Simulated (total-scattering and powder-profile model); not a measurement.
# Reading crystallite size from peak widths: Sc₅Si₃

Sc₅Si₃, hexagonal, space group P6₃/mcm (No. 193), with a = 7.895 Å and c = 5.845 Å (computed by DFT). The lines were simulated for neutrons of 1.5402 Å with everything equal but the crystallites: large ones, ones of 20 nm and 12 nm, and ones with a microstrain of 0.2 %. The left panel shows the shape that the simulation gives one line, without its neighbours; the right one shows the widths of all lines.

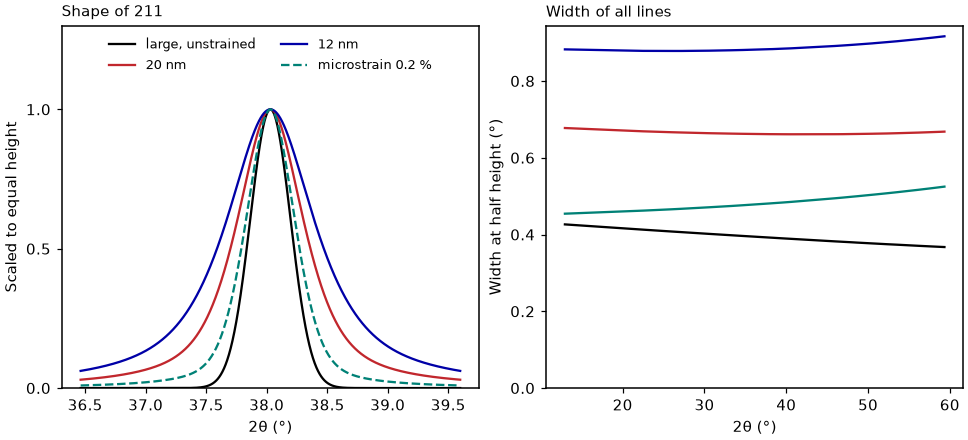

(211) at 38.0° is 0.392° wide for large, unstrained crystallites, which is the instrument's share, and 0.883° for crystallites of 12 nm. Scherrer's formula D = 0.9λ/(β cos θ), with the difference of 0.491° as β, gives 17.1 nm against the 12 nm put in; the two widths don't simply add, since the instrument's part is Gaussian and that of the size Lorentzian. Microstrain, a spread of the lattice constants, broadens lines by 4ε tan θ and so acts most at high angles (0.454° to 0.525° wide over this range at 0.2 %), while the size broadens them by 1/cos θ, nearly evenly at low angles. That difference tells the two apart. The run says nothing on whether this crystal structure is the stable one.
